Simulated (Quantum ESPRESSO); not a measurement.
# How the atoms sit in HfMo₂

HfMo₂, cubic, space group Fd3̄m (No. 227), a = 7.566 Å. Cell and atoms were relaxed with PBE in Quantum ESPRESSO.

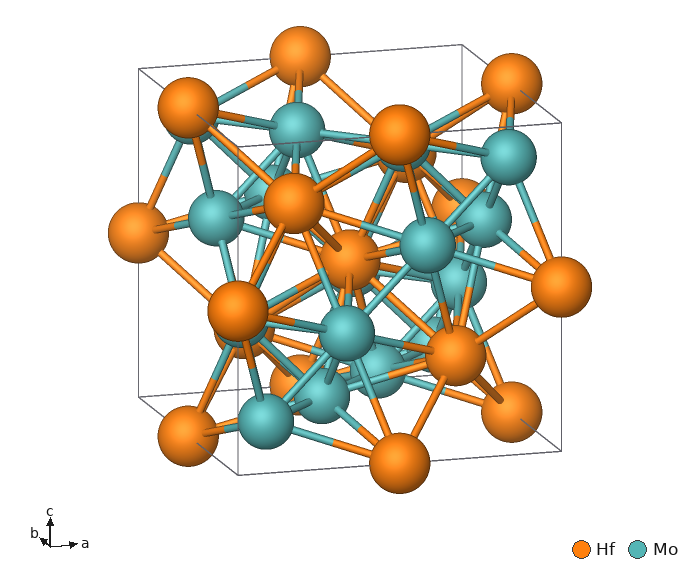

The frame is the conventional cell.

Around each Hf lie twelve Mo and four Hf, twelve at 3.14 Å and four at 3.28 Å. Around each Mo lie six Mo and six Hf, at the corners of a distorted icosahedron, six at 2.67 Å and six at 3.14 Å.

The conventional cell holds 8 formula units in 433.1 Å³, which makes a density of 11.36 g/cm³. The relaxed cell's volume is 0.6 % larger than the measured one.

Measured cost: 2.9 min on 4 MPI ranks of Arm Neoverse V2, shared host (Quantum ESPRESSO's pw.x, cell relaxation, PBE, HfMo2, 6 atoms, k-mesh 8×8×8, cutoff 544.2 eV).

[This study's Quantum ESPRESSO runs used version 7.5.]
